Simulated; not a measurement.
**MnCuO2 (Crednerite): which magnetic order is lowest**

Wanted: the moments of MnCuO2 (Crednerite) and the energy of each order that was tried.

Main program and level: unnamed code; PBEsol with U = 6 eV on Cu d and U = 4 eV on Mn d; plane-wave spin-polarised DFT, collinear, default PAW files, self-consistent single point.

The database entry behind the starting cell differs from later determinations by our own check (a about 1 % short, old inner coordinates), so it need not match the best structure at ambient conditions.

**1. Set-up**

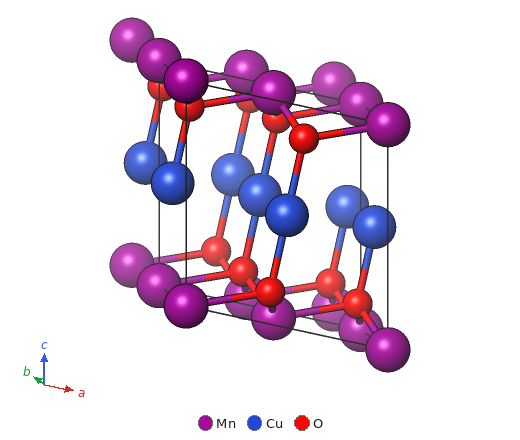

The cell as given, slightly off an axis (manganese purple, copper blue, oxygen red). 1×2×1 cells are drawn. This picture shows the conventional cell, with its axes. Some periodic images of atoms are drawn too.

**2. Order 1, typed as ferro ++**

A self-consistent run from these starting moments shows which magnetic state they lead to.

All moments start parallel, the simplest order.

input.yaml

```yaml
crystal:
  lattice:
    - [2.765, -1.442, 0.0]
    - [2.765, 1.442, 0.0]
    - [-1.4867050749, 0.0, 5.7075486875]
  atoms:
    - { symbol: Mn, position: [0.0, 0.0, 0.0], spin: 4.5 }
    - { symbol: Cu, position: [0.5, 0.5, 0.5], spin: 1.0 }
    - { symbol: O, position: [0.416, 0.416, 0.143] }
    - { symbol: O, position: [0.584, 0.584, 0.857] }
magnetization:
  spin_polarized: true
kpoints:
  mp_grid: { grid: [10, 10, 6] }
hamiltonian:
  xc: pbesol
  hubbard:
    sites:
      - { species: Cu, l: d, u_eff: 6.0 }
      - { species: Mn, l: d, u_eff: 4.0 }
    projectors: ortho-atomic
scf:
  occupations: { method: fermi_dirac, width: 0.05 }
checkpoint:
  write: ground.run
  compress: false
  write_wavefunctions: false
  write_every: 100000
output:
  write_density: true
  write_potential: true
  elf: true
  volumetric_format: npy
```

Started as:

```sh
> dft run input.yaml --threads 4 --pin off --max-ram 8192MiB --backend cpu --events-out ev --progress --plain --runs-dir out
```

Numbers of over 12 decimals in the logs are rounded to 6 here.

The log of the run:

```text
Engine: dft, aarch64-unknown-linux-gnu
Pseudopotentials: kind: paw
Pseudopotential: Mn, paw, valence charge 15, recommended cutoff 420 eV (normal), Mn.paw
Pseudopotential: Cu, paw, valence charge 19, recommended cutoff 420 eV (normal), Cu.paw
Pseudopotential: O, paw, valence charge 6, recommended cutoff 420 eV (normal), O.paw
Functional definition: PBEsol
  exchange = pbesol_x
  correlation = pbesol_c
Crystal: 4 atoms, lattice volume = 45.513 Å³
Basis set: ecut = 420 eV, 883 PW (Γ)
Bands: 31, of which v1, the nominal top of the filled ones, is band 23 counted from 1 (22 counted from 0)
Symmetry: 4 space group operations
Space group: C2/m (ITA 12), of the structure as read, at distance tolerance 3.6e-5 Å
Magnetic group: BNS 12.58 (UNI 65), of the structure as read, at distance tolerance 3.6e-5 Å
k-points: 172 of 600
Non-local potential: Mn, projectors of the file, l = 0: 3, l = 1: 2, l = 2: 3, l = 3: 1
Non-local potential: Cu, projectors of the file, l = 0: 3, l = 1: 2, l = 2: 3, l = 3: 1
Non-local potential: O, projectors of the file, l = 0: 2, l = 1: 2, l = 2: 1
PAW form: soft (Blöchl's): semilocal exchange-correlation on the pseudo side does not see the compensation charge
PAW frozen core: Mn, regenerated for the run's functional, and the local potential with it (the file was generated under x = pbe(κ = 0.804, μ = 0.219515), c = pbe(β = 0.066725))
PAW frozen core: Cu, regenerated for the run's functional, and the local potential with it (the file was generated under x = pbe(κ = 0.804, μ = 0.219515), c = pbe(β = 0.066725))
PAW frozen core: O, regenerated for the run's functional, and the local potential with it (the file was generated under x = pbe(κ = 0.804, μ = 0.219515), c = pbe(β = 0.066725))
PAW one-centre angular grid: Mn, 590 points (default); XC on 64 Gauss nodes
PAW one-centre angular grid: Cu, 590 points (default); XC on 64 Gauss nodes
PAW one-centre angular grid: O, 110 points (default); XC on 64 Gauss nodes
Initial density: superposition of atomic densities (chi_scale 0.1, normalization cell, long waves kept (reshape's long-wave potential 0.39 eV rms))
Starting moments: Σ|m| = 5.5 μB on 2 of 4 sites
Initial wavefunctions: pseudopotential atomic-orbital guess
Functional: x = pbesol(κ = 0.804, μ = 0.123457), c = pbesol(β = 0.046)
SCF iter   1: F=—  HF=-11574.406428 eV  |F-HF|=—  |Δ(HF+E_count)|=         —  Δρ=1.03e-1 (↑7.65e-2 ↓1.03e-1)  dr2=4.67e0  dr2_m=2.13e0  M=4.000 μB ∫|m|=4.300 μB  β_m=0.30  ethr=3.10e-3  ⟨swp⟩=5.6  Hψ=37311  notcnv=0
preconditioner: auto → Kerker (q_TF=auto, 2.733 Å⁻¹)  [metal: Δε(μ)=0.037 eV  Ē_g=12.733 eV  σ=0.050 eV  W_gap=0.18  n_scr=16 (ndim 8)  ℏωp=30.1 eV  f_vac=0.001  D(μ)=0.39/eV (n_scr^D=2)]
spin=Collinear: Kerker preconditioning applied to the charge; magnetization (m = ρ↑ − ρ↓) channel mixes plain (no charge-response kernel on spin).
SCF iter   2: F=—  HF=-11574.130699 eV  |F-HF|=—  |Δ(HF+E_count)|=   2.76e-1  Δρ=5.90e-2 (↑5.52e-2 ↓5.90e-2)  dr2=6.08e-1  dr2_m=1.16e0  M=4.000 μB ∫|m|=4.280 μB  β_m=0.30  ethr=3.10e-3  ⟨swp⟩=3.4  Hψ=21877  notcnv=0  defer=676
SCF iter   3: F=—  HF=-11574.404562 eV  |F-HF|=—  |Δ(HF+E_count)|=   2.74e-1  Δρ=4.37e-2 (↑4.37e-2 ↓4.00e-2)  dr2=1.81e-1  dr2_m=6.55e-1  M=3.996 μB ∫|m|=4.240 μB  β_m=0.30  ethr=1.32e-3  ⟨swp⟩=2.2  Hψ=14227  notcnv=0  defer=662
SCF iter   4: F=—  HF=-11574.614814 eV  |F-HF|=—  |Δ(HF+E_count)|=   2.10e-1  Δρ=3.24e-2 (↑3.24e-2 ↓2.63e-2)  dr2=3.54e-2  dr2_m=3.54e-1  M=3.987 μB ∫|m|=4.213 μB  β_m=0.30  ethr=3.94e-4  ⟨swp⟩=2.8  Hψ=19453  notcnv=0  defer=659
SCF iter   5: F=—  HF=-11574.720243 eV  |F-HF|=—  |Δ(HF+E_count)|=   1.05e-1  Δρ=2.42e-2 (↑2.42e-2 ↓1.97e-2)  dr2=2.29e-2  dr2_m=1.98e-1  M=3.985 μB ∫|m|=4.189 μB  β_m=0.30  ethr=7.70e-5  ⟨swp⟩=2.1  Hψ=13268  notcnv=0  defer=651
SCF iter   6: F=—  HF=-11574.776987 eV  |F-HF|=—  |Δ(HF+E_count)|=   5.67e-2  Δρ=1.71e-2 (↑1.51e-2 ↓1.71e-2)  dr2=5.35e-3  dr2_m=1.06e-1  M=3.988 μB ∫|m|=4.173 μB  β_m=0.30  ethr=4.97e-5  ⟨swp⟩=2.1  Hψ=17713  notcnv=0  defer=653
SCF iter   7: F=—  HF=-11574.811031 eV  |F-HF|=—  |Δ(HF+E_count)|=   3.40e-2  Δρ=1.27e-2 (↑1.27e-2 ↓1.24e-2)  dr2=3.86e-3  dr2_m=6.53e-2  M=3.985 μB ∫|m|=4.155 μB  β_m=0.30  ethr=1.16e-5  ⟨swp⟩=2.0  Hψ=19183  notcnv=0  defer=651
Mixer restart at iter 7: flushing history
spin-set hold released at iteration 7 (site moments contracting): the magnetisation degrees of freedom join the quasi-Newton model from the next iteration; the mixer history was flushed
SCF iter   8: F=—  HF=-11574.830482 eV  |F-HF|=—  |Δ(HF+E_count)|=   1.95e-2  Δρ=9.58e-3 (↑9.54e-3 ↓9.58e-3)  dr2=1.69e-3  dr2_m=3.78e-2  M=3.986 μB ∫|m|=4.142 μB  β_m=0.65  ethr=8.38e-6  ⟨swp⟩=2.2  Hψ=16868  notcnv=0  defer=651
SCF iter   9: F=—  HF=-11574.860294 eV  |F-HF|=—  |Δ(HF+E_count)|=   2.98e-2  Δρ=2.83e-3 (↑2.83e-3 ↓7.51e-4)  dr2=1.80e-3  dr2_m=1.30e-3  M=3.986 μB ∫|m|=4.098 μB  β_m=0.70  ethr=3.67e-6  ⟨swp⟩=2.0  Hψ=20158  notcnv=0  defer=659
SCF iter  10: F=—  HF=-11574.860619 eV  |F-HF|=—  |Δ(HF+E_count)|=   3.25e-4  Δρ=1.12e-3 (↑5.98e-4 ↓1.12e-3)  dr2=2.31e-4  dr2_m=2.66e-4  M=3.988 μB ∫|m|=4.091 μB  β_m=0.83  ethr=3.67e-6  ⟨swp⟩=2.0  Hψ=18553  notcnv=0  defer=661
SCF iter  11: F=—  HF=-11574.860771 eV  |F-HF|=—  |Δ(HF+E_count)|=   1.52e-4  Δρ=2.50e-4 (↑1.79e-4 ↓2.50e-4)  dr2=2.49e-5  dr2_m=1.56e-5  M=3.988 μB ∫|m|=4.086 μB  β_m=0.92  ethr=5.03e-7  ⟨swp⟩=2.0  Hψ=15532  notcnv=0  defer=661
SCF iter  12: F=—  HF=-11574.860793 eV  |F-HF|=—  |Δ(HF+E_count)|=   2.11e-5  Δρ=2.29e-4 (↑2.04e-4 ↓2.29e-4)  dr2=4.53e-5  dr2_m=5.10e-7  M=3.988 μB ∫|m|=4.085 μB  β_m=0.64  ethr=5.42e-8  ⟨swp⟩=2.0  Hψ=17934  notcnv=0  defer=661
SCF iter  13: F=—  HF=-11574.860776 eV  |F-HF|=—  |Δ(HF+E_count)|=   1.69e-5  Δρ=2.86e-5 (↑2.86e-5 ↓2.70e-5)  dr2=2.75e-6  dr2_m=1.07e-7  M=3.988 μB ∫|m|=4.084 μB  β_m=0.82  ethr=5.42e-8  ⟨swp⟩=2.0  Hψ=17749  notcnv=0  defer=661
SCF iter  14: F=—  HF=-11574.860776 eV  |F-HF|=—  |Δ(HF+E_count)|=   1.18e-7  Δρ=2.66e-5 (↑2.66e-5 ↓2.35e-5)  dr2=1.60e-6  dr2_m=5.80e-9  M=3.988 μB ∫|m|=4.084 μB  β_m=0.91  ethr=5.98e-9  ⟨swp⟩=2.0  Hψ=12420  notcnv=0  defer=661
SCF iter  15: F=—  HF=-11574.860775 eV  |F-HF|=—  |Δ(HF+E_count)|=   3.16e-7  Δρ=7.69e-6 (↑7.69e-6 ↓6.12e-6)  dr2=1.24e-7  dr2_m=5.22e-10  M=3.988 μB ∫|m|=4.084 μB  β_m=0.95  ethr=3.49e-9  ⟨swp⟩=2.2  Hψ=13674  notcnv=0  defer=661
SCF iter  16: F=-11574.860775 eV  HF=-11574.860775 eV  |F-HF|=1.17e-8  |Δ(HF+E_count)|=   2.26e-9  Δρ=5.08e-6 (↑5.08e-6 ↓4.37e-6)  dr2=1.93e-8  dr2_m=2.29e-9  M=3.988 μB ∫|m|=4.084 μB  ethr=2.17e-10  ⟨swp⟩=7.0  Hψ=28585  notcnv=0
SCF 1 converged in 16 iterations: F = -11574.860775 eV  dr2 = 1.93e-8
  greatest PAW one-centre occupation: 1.002 electrons in one spin orbital (limit 2), on the Mn atom at site 0 (counted from 0), in its partial waves of l = 1
SCF converged after 16 iterations
Magnetization: 3.9881 μB (24.9941 up, 21.0059 down)
Absolute magnetization: 4.0916 μB (∫|ρ↑−ρ↓|, with the PAW one-centre terms)
Spin contamination: 0.0469 ħ² per cell (⟨S²⟩ above its minimum at these occupations)
Per-site moments (μB) at R_I (Å): [(3.096775, 0.738364), (0.015085, 0.840952), (0.032596, 0.738364), (0.032596, 0.738364)]
Free energy (F): -11574.860775 eV
Harris-Foulkes:  -11574.860775 eV  (|F-HF|=1.17e-8)
Internal energy: -11574.859781 eV  (E = F + TS)
E sigma→0 (E₀):  -11574.860278 eV
Entropy (-TS):   -0.000995 eV (-0.249 meV/atom)
Fermi energy:    11.343428 eV
--- Per-component energies (eV) ---
  E_band       = -771.958280
  E_kinetic    = 954.708266
  E_local      = -7716.085035  (includes V_loc(G=0)·N_el)
  E_nonlocal   = 750.359348
  E_hartree    = 3278.453799
  E_xc         = -344.700527
  E_vxc        = -443.665121  (∫ρ·V_xc dr)
  E_hubbard    = 2.279081  (on-site DFT+U / exact-exchange correction)
  E_vhub       = -35.373284  (the Hubbard potential's part of the band-sum identity)
  E_paw        = -3213.787719  (= ΣΔE_a)
  E_vpaw       = -838.817603  (= ΣTr[D̂ρ^β])
  E_aug_tail   = 0.005244  (compensation charges beyond the density's cutoff)
  E_ewald      = -5286.538666
  E_core_change = 0.446428  (= ΣΔE_core)
  E_smearing   = -0.000995  (= −TS)
  E_closure    = -0.000000  (closes the sum)
  Σ components = -11574.860775   (vs F -11574.860775, Δ=0.00e0)
--- Band table (eV; the first three rows and the last of 344) ---
  k-point 0 ↑: bands = [... 19 lower, 6.9678, 7.1753, 7.8716, 8.2227, 8.7549, 11.3765, 11.6729, 14.5381, ... 4 higher]
  k-point 1 ↑: bands = [... 19 lower, 6.8433, 6.8494, 7.9988, 8.4901, 8.8892, 11.3687, 11.8338, 14.5151, ... 4 higher]
  k-point 2 ↑: bands = [... 19 lower, 6.6599, 6.6686, 8.1978, 8.7999, 9.0458, 11.3140, 12.2882, 14.4685, ... 4 higher]
  k-point 171 ↓: bands = [... 19 lower, 7.7377, 9.2587, 12.8535, 14.2169, 14.2484, 14.5967, 15.3298, 15.4458, ... 4 higher]
Occupation matrices written to <dir>
```

Elapsed: 11 s, on 4 threads of Arm Neoverse V2, shared host; peak memory 0.69 GiB.

Site moment by atom:

```
atom  site moment (μB)
 Mn1              3.10
 Cu2              0.02
  O3              0.03
  O4              0.03
```

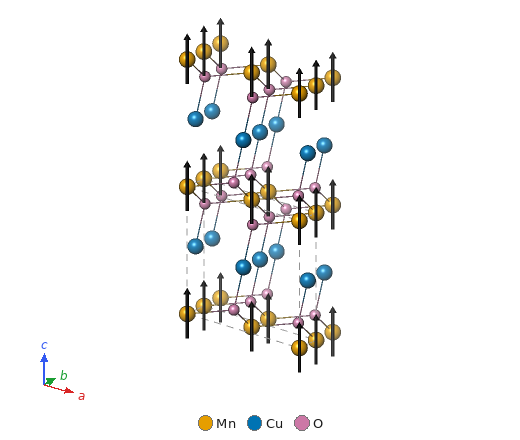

Site moment as arrows, the longest 3.10 μB. Up and down stand for the sign. Arrows give size and sign along the axis of quantisation, drawn up and down the page. 1×2×2 conventional cells are drawn. Some periodic images of atoms are drawn too.

The run ends ferromagnetic, with moments up to 3.10 μB; some typed moments fell under 0.15 μB.

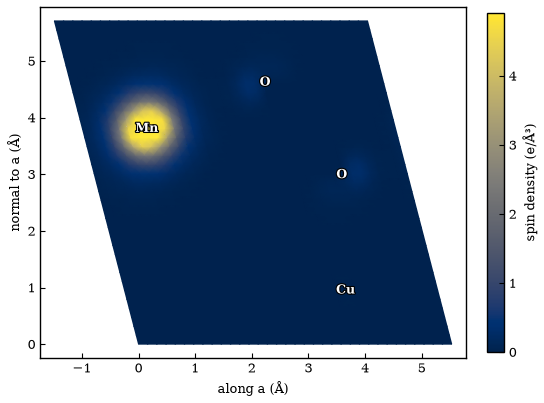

Spin density in the ac plane of the conventional cell at fractional y = 0.000, with atoms of Mn and Cu and O within 0.2 Å of it. The map starts off the cell's origin, so that atoms lie inside it.

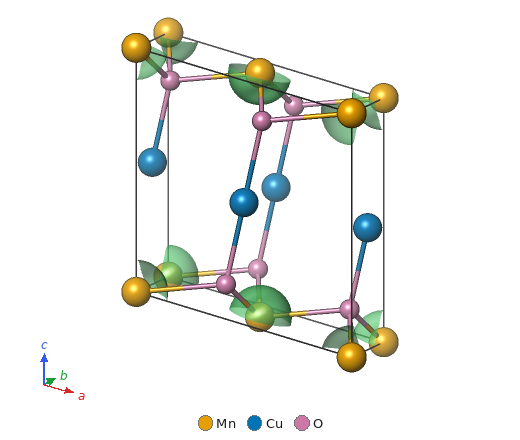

Surface of spin density = 0.51 e/Å³, which holds about 70 % of the integral of its size.

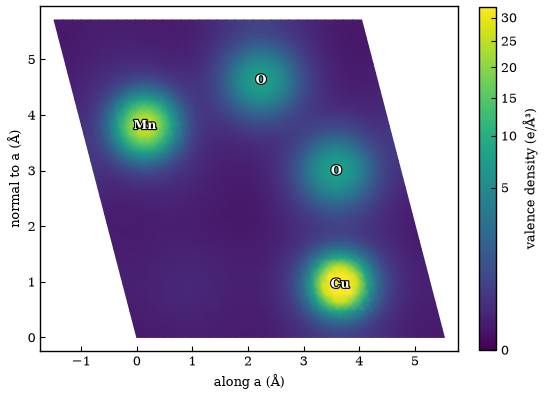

Valence density in the ac plane of the conventional cell at fractional y = 0.000, with atoms of Mn and Cu and O within 0.2 Å of it. It is the smooth field of the valence electrons, not physical close to the nuclei. The map starts off the cell's origin, so that atoms lie inside it. The colour scale is stretched toward low values.

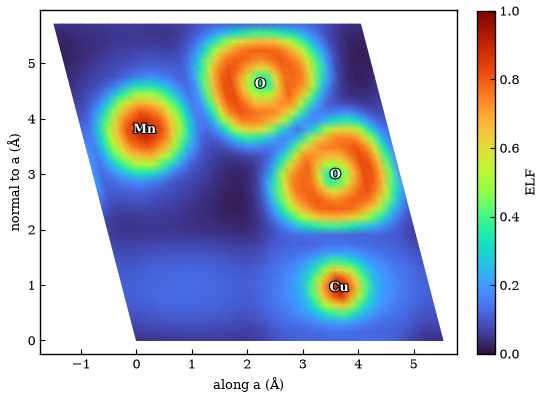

ELF in the ac plane of the conventional cell at fractional y = 0.000, with atoms of Mn and Cu and O within 0.2 Å of it. It is the smooth field of the valence electrons, not physical close to the nuclei. The map starts off the cell's origin, so that atoms lie inside it.

**3. Start 2: antiferro q=(0,1/2,1/2) +−+−**

Wavevectors q are in fractions of the reciprocal vectors of the first cell as typed.

Now an order with opposed moments, at the same cutoff and smearing.

The shells start from the occupation matrices of the lowest run so far, in the hope that the orders share one orbital state.

This order needs a doubled cell of 8 atoms.

input.yaml

```yaml
crystal:
  lattice:
    - [2.765, -1.442, 0.0]
    - [5.53, 2.884, 0.0]
    - [1.2782949251, 1.442, 5.7075486875]
  atoms:
    - { symbol: Mn, position: [0.0, 0.0, 0.0], spin: 4.5 }
    - { symbol: Mn, position: [0.0, 0.5, 0.0], spin: -4.5 }
    - { symbol: Cu, position: [0.5, 0.0, 0.5], spin: 1.0 }
    - { symbol: Cu, position: [0.5, 0.5, 0.5], spin: -1.0 }
    - { symbol: O, position: [0.416, 0.1365, 0.143] }
    - { symbol: O, position: [0.416, 0.6365, 0.143] }
    - { symbol: O, position: [0.584, 0.8635, 0.857] }
    - { symbol: O, position: [0.584, 0.3635, 0.857] }
magnetization:
  spin_polarized: true
kpoints:
  mp_grid: { grid: [10, 6, 5] }
hamiltonian:
  xc: pbesol
  hubbard:
    occupation_matrices:
      a0_more:
        matrix:
          - [0.99, 0.0031, 0.0, -0.0077, 0.0]
          - [0.0031, 0.9855, 0.0, 0.0129, 0.0]
          - [0.0, 0.0, 0.6876, 0.0, -0.2297]
          - [-0.0077, 0.0129, 0.0, 0.9752, 0.0]
          - [0.0, 0.0, -0.2297, 0.0, 0.8167]
      a0_less:
        matrix:
          - [0.0777, 0.0016, 0.0, 0.0132, 0.0]
          - [0.0016, 0.1079, 0.0, -0.0385, 0.0]
          - [0.0, 0.0, 0.2477, 0.0, 0.1183]
          - [0.0132, -0.0385, 0.0, 0.1429, 0.0]
          - [0.0, 0.0, 0.1183, 0.0, 0.1857]
      a1_more:
        matrix:
          - [0.9314, -0.0041, 0.0, -0.002, 0.0]
          - [-0.0041, 0.9977, 0.0, 0.0001, 0.0]
          - [0.0, 0.0, 0.997, 0.0, 0.0002]
          - [-0.002, 0.0001, 0.0, 0.9952, 0.0]
          - [0.0, 0.0, 0.0002, 0.0, 0.9964]
      a1_less:
        matrix:
          - [0.928, -0.0021, 0.0, -0.0012, 0.0]
          - [-0.0021, 0.9979, 0.0, 0.0001, 0.0]
          - [0.0, 0.0, 0.9975, 0.0, -0.0004]
          - [-0.0012, 0.0001, 0.0, 0.995, 0.0]
          - [0.0, 0.0, -0.0004, 0.0, 0.9961]
    sites:
      - { site: 0, l: d, u_eff: 4.0, starting_ns: [{ spin: up, occupation_matrix: a0_more }, { spin: down, occupation_matrix: a0_less }] }
      - { site: 1, l: d, u_eff: 4.0, starting_ns: [{ spin: up, occupation_matrix: a0_less }, { spin: down, occupation_matrix: a0_more }] }
      - { site: 2, l: d, u_eff: 6.0, starting_ns: [{ spin: up, occupation_matrix: a1_more }, { spin: down, occupation_matrix: a1_less }] }
      - { site: 3, l: d, u_eff: 6.0, starting_ns: [{ spin: up, occupation_matrix: a1_less }, { spin: down, occupation_matrix: a1_more }] }
    projectors: ortho-atomic
scf:
  occupations: { method: fermi_dirac, width: 0.05 }
  lower_state_search: "off"
checkpoint:
  write: ground.run
  compress: false
  write_wavefunctions: false
  write_every: 100000
```

The log of the run:

```text
[...]
Crystal: 8 atoms, lattice volume = 91.027 Å³
Basis set: ecut = 420 eV, 1773 PW (Γ)
Bands: 62, of which v1, the nominal top of the filled ones, is band 46 counted from 1 (45 counted from 0)
Symmetry: 2 space group operations
[...]
k-points: 152 of 300
[...]
Starting moments: Σ|m| = 11 μB on 4 of 8 sites
Starting magnetic order: antiferromagnet; a translation exchanges its spin sublattices: spin-degenerate at every k-point
[...]
the translation (0, 0.5, 0) carries every atom to within crystal.symmetry.tolerance of an atom of its element with the starting moment reversed, but both spin channels are solved: the dense FFT box has an odd point count along it
SCF iter   1: F=—  HF=-23150.037929 eV  |F-HF|=—  |Δ(HF+E_count)|=         —  Δρ=9.54e-2 (↑9.54e-2 ↓9.54e-2)  dr2=9.96e0  dr2_m=4.78e0  M=0.000 μB ∫|m|=7.891 μB  β_m=0.30  ethr=3.10e-3  ⟨swp⟩=5.7  Hψ=63773  notcnv=0  defer=232
[...]
spin=Collinear: Resta preconditioning applied to the charge; magnetization (m = ρ↑ − ρ↓) channel mixes plain (no charge-response kernel on spin).
SCF iter   2: F=—  HF=-23149.003887 eV  |F-HF|=—  |Δ(HF+E_count)|=    1.03e0  Δρ=5.94e-2 (↑5.94e-2 ↓5.94e-2)  dr2=7.73e-1  dr2_m=2.58e0  M=-0.000 μB ∫|m|=7.998 μB  β_m=0.30  ethr=3.10e-3  ⟨swp⟩=3.0  Hψ=37437  notcnv=0  defer=2288
[...]
SCF iter  17: F=-23149.904675 eV  HF=-23149.904675 eV  |F-HF|=1.45e-9  |Δ(HF+E_count)|=   3.32e-7  Δρ=7.38e-7 (↑7.01e-7 ↓7.38e-7)  dr2=1.63e-9  dr2_m=7.37e-12  M=0.000 μB ∫|m|=7.785 μB  ethr=4.90e-11  ⟨swp⟩=1.0  Hψ=51623  notcnv=0
SCF 1 converged in 17 iterations: F = -23149.904675 eV  dr2 = 1.63e-9
[...]
SCF converged after 17 iterations
an eigenvalue changed by more than its tolerance at an iteration that met the thresholds in force, so the SCF went on 2 times, its first undamped step at iteration 15: the last check found none over its tolerance
Magnetization: 0.0000 μB (46.0000 up, 46.0000 down)
Absolute magnetization: 7.8018 μB (∫|ρ↑−ρ↓|, with the PAW one-centre terms)
[...]
Per-site moments (μB) at R_I (Å): [(3.035414, 0.738364), (-3.035414, 0.738364), (0.000139539, 0.840952), (-0.000139654, 0.840952), (0.032611, 0.738364), (-0.032610, 0.738364), (0.032611, 0.738364), (-0.032610, 0.738364)]
Free energy (F): -23149.904675 eV
[...]
Internal energy: -23149.904667 eV  (E = F + TS)
E sigma→0 (E₀):  -23149.904671 eV
Entropy (-TS):   -0.000007 eV (-0.001 meV/atom)
Fermi energy:    11.056165 eV
[...]
--- Specified on-site occupations, and those of the state reported ---
  electrons in the specified blocks: 30.0982 specified, 30.1698 found
  site 0 (l=d) ↓: largest change of an orbital's occupation 0.0245; electrons 0.7619 specified, 0.8154 found; spectral distance 0.0282
  site 1 (l=d) ↑: largest change of an orbital's occupation 0.0245; electrons 0.7619 specified, 0.8154 found; spectral distance 0.0282
[...]
Occupation matrices written to <dir>
```

It took 53 s on 4 threads; peak memory 1.6 GiB.

Site moment by atom:

```
atom  site moment (μB)
 Mn1              3.04
 Mn2             -3.04
 Cu3              0.00
 Cu4              0.00
  O5              0.03
  O6             -0.03
  O7              0.03
  O8             -0.03
```

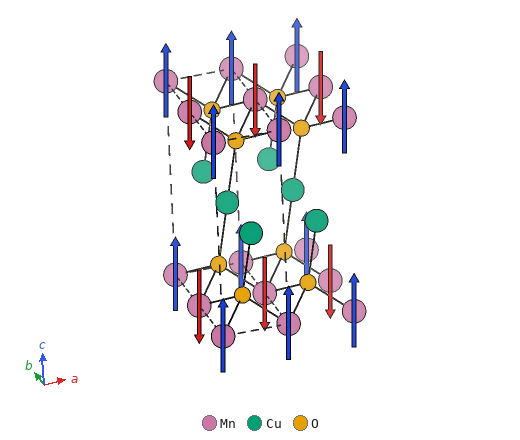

Site moment as arrows, the longest 3.04 μB. Up and down stand for the sign. Arrows give size and sign along the axis of quantisation, drawn up and down the page. The two directions have two colours. Bonds to atoms that aren't drawn are left out. 2×1×1 cells are drawn. Some periodic images of atoms are drawn too.

The run ends antiferromagnetic, with moments up to 3.04 μB; some typed moments fell under 0.15 μB, 22.9 meV an atom below the first run in free energy.

(Continued in part 2 of 2.)

[Logs and program files are shortened in this print: banners, set-up blocks, solver, clock and traceback lines can be left out without a mark of their own.]

[Logs are printed without paths, hosts, clocks, repeated set-up lines and the standing remarks that a program may print on its own settings, such as how far it seeks lower states.]

[Hosts, paths, dates, database ids (printed as entryN), source tags and the programs' standing remarks are cut or masked in the printed files.]

[Where a cell is said to come from a database of computed structures, the database is the Materials Project.]
